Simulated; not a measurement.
# Monolayer 1T-MnS₂: one map for each spin

A single sheet of 1T-MnS₂, cut from the crystal (space group R3̄m), with relaxed atoms (a = 3.362 Å in the plane). The run ends with a net moment of 3.0 μB a cell. Taken from an LDA calculation by the program (a plane-wave cutoff of 420 eV and 12 × 12 × 1 k-points). Zero is the Fermi level.

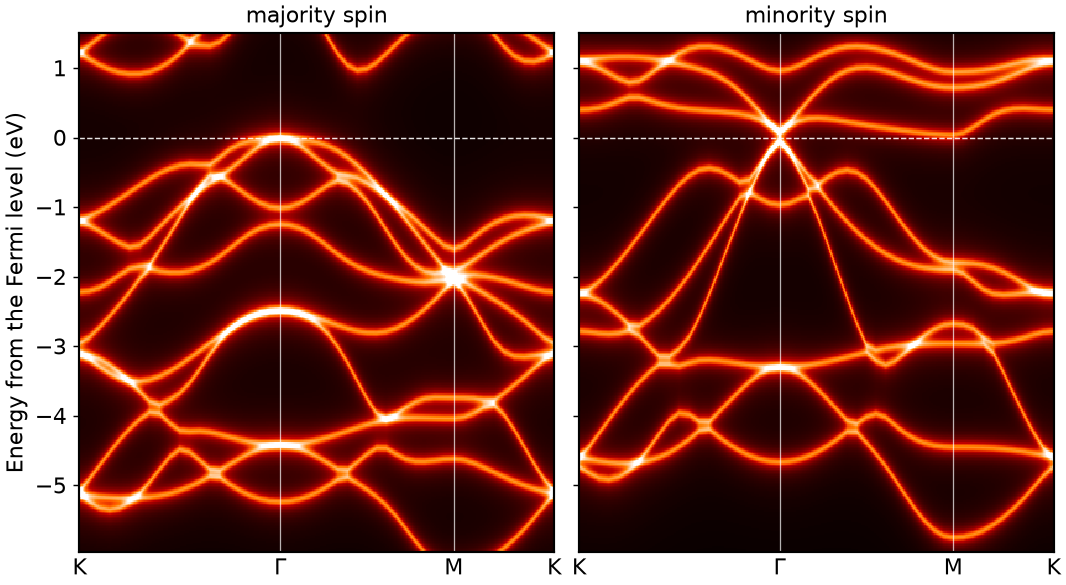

The majority spin has no states between −0.01 and 0.92 eV on this path. At Γ, 9 majority and 6 minority levels are filled in the window shown. The state was reached from one start with parallel moments; other magnetic orders weren't compared here. Without a Hubbard U or exact exchange the splitting between the spins often comes out too small in compounds of this kind. For this picture levels are drawn 120 meV wide (full width at half height), and joined by number between the computed points, so a crossing can look like a narrow gap; bright means much weight. Whether MnS₂ takes this crystal structure at room conditions isn't tested here. Spin–orbit coupling is left out.

The run (SCF, states at listed k-points, fields at the nuclei and DOS, LDA, spin-polarised, MnS2, 3 atoms, k-mesh 12×12×1, cutoff 420 eV) took 8.8 s on 8 threads of Arm Neoverse N1, shared host.
